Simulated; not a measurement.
# Run report: W, single-point calculation

The run: single-point calculation of W (slab, 6 atoms in the cell). Method and program: DFT PBE, scalar-relativistic, plane waves, PAW, no spin polarisation.

The structure derives from an entry of the Crystallography Open Database. Figures and captions count atoms from 1; the log counts them from 0 in places.

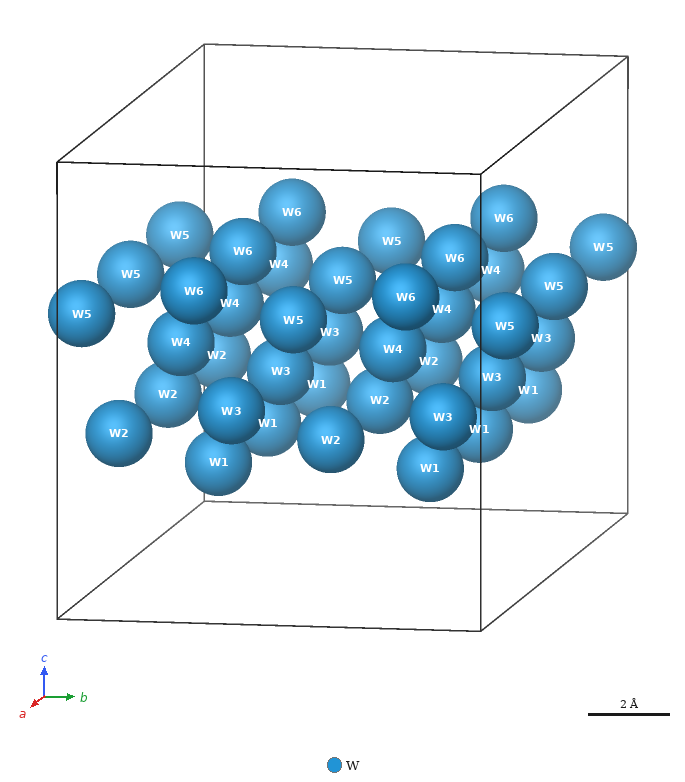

*The structure (spheres-only view of the 3 × 2 repeat of the cell, with the vacuum cut short, seen slightly off an axis; atoms are numbered from 1 in the order of the input).*

**Input**
```yaml
crystal:
  lattice:
    - [3.1835553865, 0.0, 0.0]
    - [-1.5917776932, 5.0336430393, 0.0]
    - [0.0, 0.0, 20.0336430393]
  atoms:
    - { symbol: W, position: [0.3, 0.6, 0.3743702523] }
    - { symbol: W, position: [0.6, 0.2, 0.4246221514] }
    - { symbol: W, position: [0.9, 0.8, 0.4748740505] }
    - { symbol: W, position: [0.2, 0.4, 0.5251259495] }
    - { symbol: W, position: [0.5, 0.0, 0.5753778486] }
    - { symbol: W, position: [0.8, 0.6, 0.6256297477] }
basis:
  ecutwfc: 420
kpoints:
  mp_grid: { grid: [11, 7, 1] }
hamiltonian:
  xc: pbe
scf:
  occupations: { method: gaussian, width: 0.1 }
output:
  forces: true
  stress: true
  eigenvalues: true
efield:
  axis: 3
  dipole_correction: true
```

Hardware: 1 thread of Intel Xeon @ 2.70GHz, 189 GiB of memory available, shared host.

Launch command:
```bash
dft run input.yaml --threads 1 --pin off --max-ram 2560MiB --backend cpu --events-out ev --progress --plain --runs-dir out
```

**What the program printed**
```
Warning: crystal.symmetry: narrowed to the stabiliser of the k-point mesh — unitary ops 2 → 1; excluded 1 operation that carries a point of the 11×7×1 mesh (shift [0, 0, 0]) off the mesh (the run samples exactly the mesh kpoints.mp_grid names, as under crystal.symmetry.detect: false, and its converged state has the mesh's symmetry, not the crystal's; ε∞, the Born charges and the force constants of a linear response (`dielectric:` by the response, `phonons.method: dfpt`) are averaged over those of the crystal's operations that the state keeps within a tolerance, where `mesh_tensors`, `unaveraged_element` or `gamma_mean_max_change_ev_ang2` stands beside them; a row that `dielectric.field_direction` solves alone is averaged likewise, with nothing beside; a Γ-centred mesh of equal divisions is mapped onto itself by every operation and keeps the whole group, as does a half-shifted one under kpoints.further_shifts: images)
Engine: dft, x86_64-unknown-linux-gnu
Pseudopotentials: kind: paw
Pseudopotential: W, paw, valence charge 14, recommended cutoff 420 eV (normal), W.paw
Functional definition: PBE
  parameter kappa = 0.804
  parameter beta = 0.06672455060314922
  exchange = pbe_x(kappa = kappa, mu = beta*pi^2/3)
  correlation = pbe_c(beta = beta)
Crystal: 6 atoms, lattice volume = 321.037 Å³
Basis set: ecut = 420 eV, 6275 PW (Γ), exchange–correlation on 48×72×270 points (8 copies of the dense FFT grid, shifted against one another)
Bands: 51, of which v1, the nominal top of the filled ones, is band 42 counted from 1 (41 counted from 0)
Symmetry: 1 space group operations
k-points: 39 of 77 (time reversal used)
Non-local potential: W, projectors of the file, l = 0: 3, l = 1: 2, l = 2: 2, l = 3: 1
PAW form: soft (Blöchl's): semilocal exchange-correlation on the pseudo side does not see the compensation charge
PAW one-centre angular grid: W, 590 points (default); XC on 64 Gauss nodes
Initial density: superposition of atomic densities (neutral atoms: chi_scale 0, normalization atom), corrected by the library's trained network
Initial wavefunctions: pseudopotential atomic-orbital guess
Functional: x = pbe(κ = 0.804, μ = 0.2195149727645171), c = pbe(β = 0.06672455060314922)
SCF iter   1: F=—  HF=-62300.721785 eV  |F-HF|=—  |Δ(HF+E_count)|=         —  Δρ=4.24e-3  dr2=1.19e-1  ethr=1.77e-3  p=0.000 e·Å  D=9.44e-14 V/Å  ΔV_dip=-0.00 eV  dr2_dipole=1.23e-7  V_vac-E_F(+/−)=4.28/4.28 eV  ⟨swp⟩=9.4  Hψ=9620  notcnv=0
efield: sawtooth ramp at fractional position 0.9500 (placed from the atoms, in the widest stretch of the axis that holds none; the zero of the levels goes with the place), width 0.1000; the density the first Hamiltonian is built on has a dipole p = 0.000 e·Å; the dipole correction subtracts the counter field D = 9.44e-14 V/Å, which shifts the + side's vacuum level by -0.00 eV against the − side's; the planar-averaged density in the ramp window peaks in size at 2.5e-5 e/Å³
preconditioner: auto → LDOS  [metal: Δε(μ)=0.019 eV  Ē_g=3.954 eV  σ=0.100 eV  W_gap=0.11  n_scr=54 (ndim 8)  ℏωp=12.4 eV  f_vac=0.575  D(μ)=7.63/eV (n_scr^D=38)  β→1.0]
SCF iter   2: F=—  HF=-62300.723295 eV  |F-HF|=—  |Δ(HF+E_count)|=   1.51e-3  Δρ=1.81e-3  dr2=2.75e-2  ethr=1.42e-4  p=0.000 e·Å  D=4.89e-6 V/Å  ΔV_dip=-0.00 eV  dr2_dipole=3.93e-15  V_vac-E_F(+/−)=4.14/4.14 eV  ⟨swp⟩=2.0  Hψ=3140  notcnv=0  defer=34
SCF iter   3: F=—  HF=-62300.720699 eV  |F-HF|=—  |Δ(HF+E_count)|=   2.60e-3  Δρ=4.47e-4  dr2=2.10e-3  ethr=3.28e-5  p=0.000 e·Å  D=1.13e-5 V/Å  ΔV_dip=-0.00 eV  dr2_dipole=8.88e-11  V_vac-E_F(+/−)=4.15/4.15 eV  ⟨swp⟩=2.0  Hψ=2611  notcnv=0  defer=34
SCF iter   4: F=—  HF=-62300.720743 eV  |F-HF|=—  |Δ(HF+E_count)|=   4.41e-5  Δρ=1.46e-4  dr2=1.33e-4  ethr=2.50e-6  p=0.000 e·Å  D=2.68e-6 V/Å  ΔV_dip=-0.00 eV  dr2_dipole=8.98e-9  V_vac-E_F(+/−)=4.14/4.14 eV  ⟨swp⟩=2.9  Hψ=2987  notcnv=0  defer=34
SCF iter   5: F=—  HF=-62300.720748 eV  |F-HF|=—  |Δ(HF+E_count)|=   4.60e-6  Δρ=4.47e-5  dr2=1.02e-5  ethr=1.58e-7  p=0.000 e·Å  D=2.80e-6 V/Å  ΔV_dip=-0.00 eV  dr2_dipole=2.48e-9  V_vac-E_F(+/−)=4.13/4.13 eV  ⟨swp⟩=2.8  Hψ=3357  notcnv=0  defer=34
SCF iter   6: F=—  HF=-62300.720931 eV  |F-HF|=—  |Δ(HF+E_count)|=   1.83e-4  Δρ=1.65e-5  dr2=1.49e-6  ethr=1.21e-8  p=0.000 e·Å  D=1.13e-6 V/Å  ΔV_dip=-0.00 eV  dr2_dipole=3.14e-10  V_vac-E_F(+/−)=4.13/4.13 eV  ⟨swp⟩=2.9  Hψ=3997  notcnv=0  defer=23
SCF iter   7: F=—  HF=-62300.720933 eV  |F-HF|=—  |Δ(HF+E_count)|=   1.24e-6  Δρ=4.52e-6  dr2=1.23e-7  ethr=1.77e-9  p=0.000 e·Å  D=5.59e-7 V/Å  ΔV_dip=-0.00 eV  dr2_dipole=3.49e-12  V_vac-E_F(+/−)=4.13/4.13 eV  ⟨swp⟩=2.9  Hψ=3868  notcnv=0  defer=18
SCF iter   8: F=-62300.720933 eV  HF=-62300.720933 eV  |F-HF|=2.49e-9  |Δ(HF+E_count)|=   1.14e-7  Δρ=1.73e-6  dr2=1.67e-8  ethr=1.19e-10  p=0.000 e·Å  D=1.00e-7 V/Å  ΔV_dip=-0.00 eV  dr2_dipole=2.40e-12  V_vac-E_F(+/−)=4.13/4.13 eV  ⟨swp⟩=14.5  Hψ=9163  notcnv=0
SCF 1 converged in 8 iterations: F = -62300.720933 eV  dr2 = 1.67e-8
  greatest PAW one-centre occupation: 1.000 electrons in one spin orbital (limit 2), on the W atom at site 3 (counted from 0), in its partial waves of l = 0
```

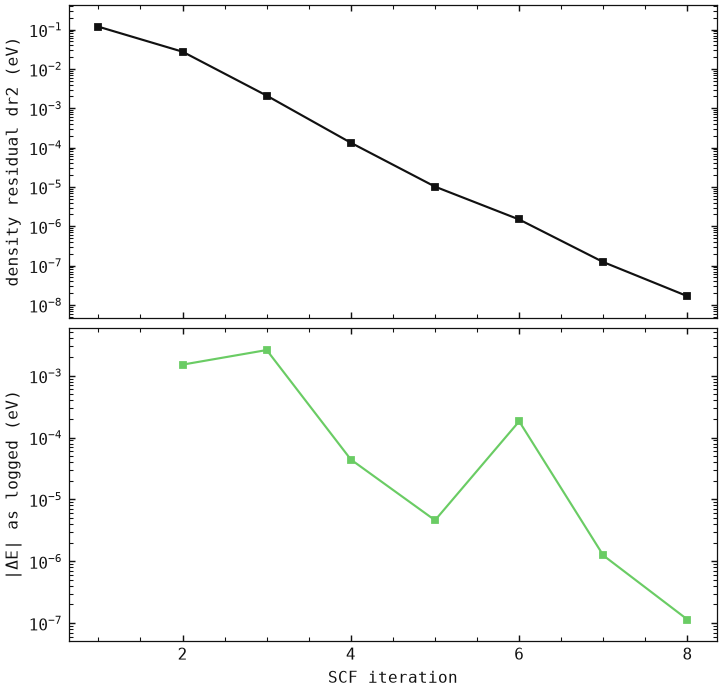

*Convergence of the self-consistent field: density residual dr2 and size of the energy change against the SCF iteration.*

The residual falls at every step.

```
SCF converged after 8 iterations
Free energy (F): -62300.720933 eV
Harris-Foulkes:  -62300.720933 eV  (|F-HF|=2.49e-9)
Internal energy: -62300.683958 eV  (E = F + TS)
E sigma→0 (E₀):  -62300.702445 eV
Entropy (-TS):   -0.036975 eV (-6.162 meV/atom)
Fermi energy:    3.881314 eV
Dipole field:    D = -0.000002 V/Å  (p = -0.000003 e·Å, saw-weighted, corrected)
Work function:   Φ+ = 4.1310 eV   Φ− = 4.1310 eV
Levels:          The Fermi level and band energies are counted from a zero that moves with the ramp; work functions are not
--- Per-component energies (eV) ---
  E_band       = -2037.828392
  E_kinetic    = 2671.598310
  E_local      = -68504.632618  (includes V_loc(G=0)·N_el)
  E_nonlocal   = 9.536427
  E_hartree    = 32973.635522
  E_xc         = -1586.417269
  E_vxc        = -1412.570970  (∫ρ·V_xc dr)
  E_paw        = -51374.495629  (= ΣΔE_a)
  E_vpaw       = -749.028349  (= ΣTr[D̂ρ^β])
  E_aug_tail   = -0.000364  (compensation charges beyond the density's cutoff)
  E_efield     = 0.000000  (sawtooth field / dipole correction)
  E_vefield    = 0.000000  (∫n·V_field dr)
  E_ewald      = 23510.091664
  E_smearing   = -0.036975  (= −TS)
  E_closure    = -0.000000  (closes the sum)
  Σ components = -62300.720933   (vs F -62300.720933, Δ=0.00e0)
--- Forces (eV/Å), atoms counted from 1 ---
  atom   1  W      0.00657892    -0.23250325     2.07321050
  atom   2  W     -0.00869945     0.66042468    -0.48994452
  atom   3  W     -0.00144820    -0.12077484    -0.74556912
  atom   4  W      0.00144636     0.12077834     0.74556675
  atom   5  W      0.00870105    -0.66043548     0.48994882
  atom   6  W     -0.00657885     0.23251249    -2.07321346
  max |Σ_I F_I| component: 1.93e-6 eV/Å
--- Stress (GPa, compression-positive) ---
       -7.265135      -0.013828      -0.002686
       -0.013828      -6.822597      -0.350636
       -0.002686      -0.350636      -4.095228
  P = ⅓ Tr σ = -6.0610 GPa (-60.610 kbar)
--- Band table (eV; the first three rows and the last of 39) ---
  k-point 0: bands = ["-70.2253", "-70.1956", "-70.1460", "-70.0968", "-70.0841", "-70.0680", "-34.9500", "-34.8308", "-34.7373", "-34.6336", "-34.5337", "-34.4517", "-34.4282", "-34.4259", "-34.4255", "-34.2718", "-34.2468", "-34.2018", "-34.0672", "-34.0443", "-34.0186", "-33.9620", "-33.9180", "-33.8735", "-4.4525", "-2.0447", "-1.3314", "-0.4953", "-0.0964", "0.0138", "0.5044", "0.7552", "1.4892", "1.6600", "2.4007", "2.4472", "2.5611", "2.8410", "3.1258", "3.2471", "3.4755", "3.5440", "3.8134", "4.0471", "4.2958", "4.3438", "4.6237", "4.8176", "4.9682", "5.3176", "5.3200"]
  k-point 1: bands = ["-70.2220", "-70.1946", "-70.1471", "-70.1014", "-70.0927", "-70.0581", "-34.9239", "-34.8528", "-34.7086", "-34.6518", "-34.5158", "-34.4993", "-34.4574", "-34.4250", "-34.3512", "-34.2967", "-34.2162", "-34.2153", "-34.0713", "-34.0569", "-34.0042", "-33.9697", "-33.9308", "-33.8752", "-4.2769", "-1.9789", "-1.3514", "-0.6413", "-0.4068", "-0.0480", "0.2592", "1.1695", "1.5579", "1.5612", "1.8676", "2.4435", "2.9160", "2.9277", "3.2028", "3.2995", "3.4798", "3.5932", "3.6613", "3.9340", "4.3436", "4.4469", "4.8556", "4.8870", "5.0074", "5.3829", "5.4700"]
  k-point 2: bands = ["-70.2133", "-70.1920", "-70.1502", "-70.1187", "-70.0945", "-70.0472", "-34.8883", "-34.8482", "-34.6968", "-34.6252", "-34.5711", "-34.5395", "-34.4501", "-34.4012", "-34.3241", "-34.2794", "-34.2655", "-34.1708", "-34.0815", "-34.0465", "-34.0173", "-33.9806", "-33.9675", "-33.8718", "-3.7745", "-1.8362", "-1.5056", "-0.9354", "-0.7865", "-0.3711", "0.0652", "1.2562", "1.3770", "1.6937", "1.7670", "2.5246", "2.8243", "2.8687", "2.9644", "3.2037", "3.6574", "3.8115", "3.9626", "3.9896", "4.3494", "4.6252", "4.6389", "5.0191", "5.1963", "5.2791", "5.5075"]
  k-point 38: bands = ["-70.1744", "-70.1737", "-70.1231", "-70.1092", "-70.0951", "-70.0939", "-34.9345", "-34.9178", "-34.8028", "-34.7747", "-34.6112", "-34.5442", "-34.4744", "-34.4549", "-34.4094", "-34.3311", "-34.2637", "-34.2396", "-34.1904", "-34.1373", "-34.0306", "-33.9861", "-33.9668", "-33.9292", "-1.4908", "-0.9538", "-0.8208", "-0.5067", "0.0148", "0.7251", "0.9066", "1.1187", "1.1959", "1.4969", "1.6541", "1.8186", "2.1879", "2.5301", "2.9342", "3.2012", "3.3724", "4.2153", "4.3741", "4.7845", "5.1007", "5.2913", "5.4970", "5.6866", "5.7566", "6.1891", "6.2447"]
```

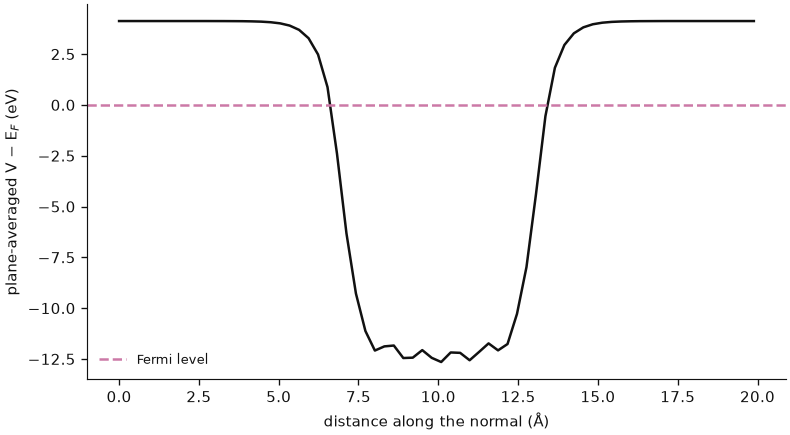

*Plane average of the electrostatic potential energy of an electron across the cell, from the Fermi level.*

The vacuum level lies 4.13 eV above the Fermi level.

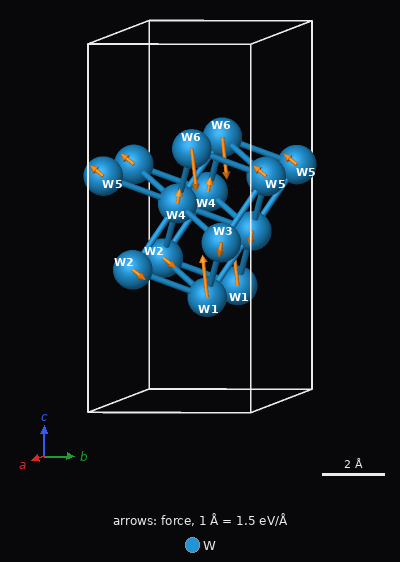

*Forces on the atoms as orange arrows (ball-and-stick view of the 2 × 1 repeat of the cell, with the vacuum cut short, seen slightly off an axis; atoms are numbered from 1 in the order of the input).*

The largest act on W1, W6 (2.09 eV/Å); W2, W5 (0.82 eV/Å); W3, W4 (0.76 eV/Å). The geometry is not a stationary point of this energy.

**Results in brief**

- outcome: converged
- electrons treated: 84
- free energy: −62300.7209 eV
- work function, top face: 4.13 eV
- work function, bottom face: 4.13 eV
- Fermi energy: 3.881 eV
- gap on the k-point mesh: none (metallic)
- work function (upper face): 4.13 eV
- largest force (length of the vector): 2.086 eV/Å
- wall time: 47 s
- peak memory: 0.72 GiB

**Notes**

The program warns: the k-point mesh lowers the symmetry that the run can use. Spin–orbit coupling is left out, which matters for W.
